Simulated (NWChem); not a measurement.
**H2CO (SMILES C=O): PBE0/cc-pVDZ**

Aim: the vertical ionisation energy of H2CO at PBE0/cc-pVDZ, from 2 runs. 

The results are computed with NWChem 7.3.0.

**Experimental background.**

From NIST CCCBDB, for the gas: vertical ionisation energy 10.88 eV.

How close the calculation comes is told below.

### 1 The structure to begin with

The species is H2CO (4 atoms), meant as a singlet with charge 0. SMILES: `C=O`. The shape is that of a PBE0-D4/def2-TZVP optimisation.

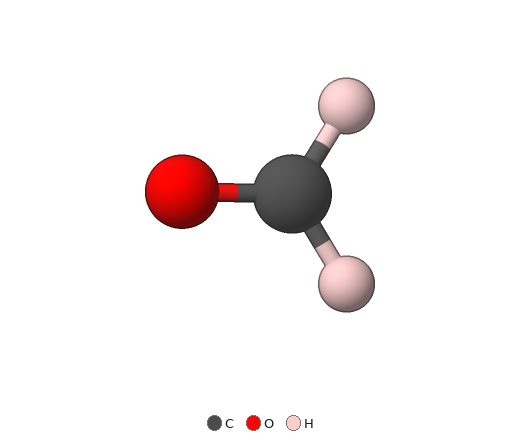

Viewed from a chosen angle; carbon dark grey, oxygen red, hydrogen pink.

### 2 A single-point energy at PBE0/cc-pVDZ

work.nw reads:

```
start work
title "CH2O energy"
memory 2200 mb
geometry units bohr noautosym nocenter noautoz
  C   -0.00529123  -0.00415740  -0.00623610
  O    1.30769048   1.02876690   1.51423754
  H   -1.02952279   1.05767971  -1.49382850
  H   -0.27268748  -2.08228922  -0.01417295
end
basis spherical bse
  * library cc-pVDZ
end
dft
  xc pbe0
  grid fine
  convergence energy 1e-08
  iterations 100
  mulliken
  print low
end
task dft energy
```

Run with:

```console
$ nwchem work.nw > work.out
```

The program printed:

```text
[...]
 d= 0,ls=0.0,diis     1   -114.2916977438 -1.46D+02  3.30D-02  6.81D-01     0.4
[...]
 d= 0,ls=0.0,diis     8   -114.3767870010  4.07D-09  2.77D-06  5.83D-08     1.9
         Total DFT energy =     -114.376787000972
      One electron energy =     -217.824070141726
           Coulomb energy =       86.580791739845
    Exchange-Corr. energy =      -14.591581809535
 Nuclear repulsion energy =       31.458073210445
[...]
      Total Density - Mulliken Population Analysis
     ---------------------------------------------
    Atom       Charge   Shell Charges
 -----------   ------   -------------------------------------------------------
    1 C    6     5.86   2.01  0.70  0.43  1.96  0.62  0.13
    2 O    8     8.19   2.01  0.86  0.91  2.80  1.61  0.02
    3 H    1     0.98   0.76  0.19  0.03
    4 H    1     0.98   0.76  0.19  0.03
[...]
```

Run time: 2.8 s. Hardware: 1 thread of Intel Xeon Platinum 8488C (Sapphire Rapids), shared host; peak memory 0.1 GiB.

### 3 The doublet cation, same level

test.nw reads:

```
START test
TITLE "CH2O energy"
memory stack 880 mb heap 220 mb global 1100 mb
charge 1

GEOMETRY units angstroms noautosym nocenter noautoz
   C     -0.002800    -0.002200    -0.003300
   O      0.692000     0.544400     0.801300
   H     -0.544800     0.559700    -0.790500
   H     -0.144300    -1.101900    -0.007500
END

BASIS spherical bse
   * library cc-pVDZ
END

DFT
   xc pbe0
   mult 2
   grid fine
   convergence energy 1e-08
   maxiter 100
   mulliken
   print low
END

TASK dft energy
```

Run with:

```console
$ nwchem test.nw > test.out
```

The program printed:

```text
[...]
 d= 0,ls=0.0,diis     1   -113.6731574213 -1.45D+02  3.04D-02  6.28D-01     0.4
[...]
 d= 0,ls=0.0,diis    12   -113.9877017487 -3.31D-09  5.40D-07  4.03D-10     4.0
[...]
         Total DFT energy =     -113.987701748689
      One electron energy =     -211.668603405547
           Coulomb energy =       80.432370188738
    Exchange-Corr. energy =      -14.209543996912
 Nuclear repulsion energy =       31.458075465033
[...]
      Total Density - Mulliken Population Analysis
     ---------------------------------------------
    Atom       Charge   Shell Charges
 -----------   ------   -------------------------------------------------------
    1 C    6     5.74   2.01  0.74  0.44  1.95  0.49  0.10
    2 O    8     7.77   2.01  0.92  0.91  2.67  1.24  0.02
    3 H    1     0.75   0.67  0.05  0.03
    4 H    1     0.75   0.67  0.05  0.03
[...]
      <S2> =      0.7594 (Exact =     0.7500)
[...]
```

It took 5.1 s on 1 thread of Intel Xeon Platinum 8488C (Sapphire Rapids), shared host; peak memory 0.11 GiB.

### 4 Summary of results

At PBE0/cc-pVDZ:

| quantity | value |
| --- | --- |
| singlet H2CO: total energy | -114.37679 Eh |
| doublet cation: total energy | -113.98770 Eh |
| doublet cation: ⟨S²⟩ | 0.759 |
| vertical ionisation energy (to the doublet cation) | 10.588 eV |

**Reading.** The vertical ionisation energy comes to 10.59 eV (244 kcal/mol). The measured vertical value is 10.88 eV (NIST CCCBDB): this level is 0.29 eV (2.7 %) too low.
